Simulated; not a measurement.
# Structure of NbRu

NbRu, orthorhombic, space group Cmmm (No. 65), a = 6.204 Å, b = 13.161 Å and c = 3.040 Å. The picture shows the structure after relaxing cell and atoms with PBEsol.

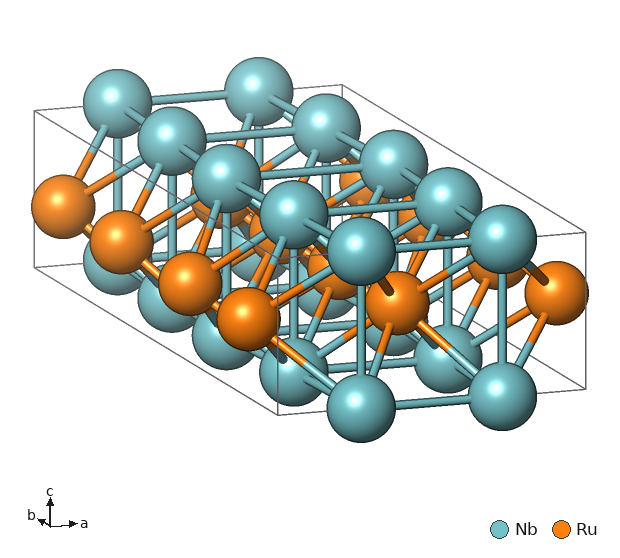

The frame is the conventional cell.

Around each Nb lie eight Ru and six Nb, 2.60–3.36 Å away. Each Ru has eight Nb neighbours, 2.60–2.79 Å away, at the corners of a distorted cube.

The conventional cell holds 8 formula units in 248.2 Å³, which makes a density of 10.38 g/cm³.

Run time: 24 s on 4 threads of AMD EPYC 9R14 (Zen 4), shared host (cell relaxation, PBEsol, NbRu, 8 atoms, k-mesh 6×6×12, cutoff 420 eV).
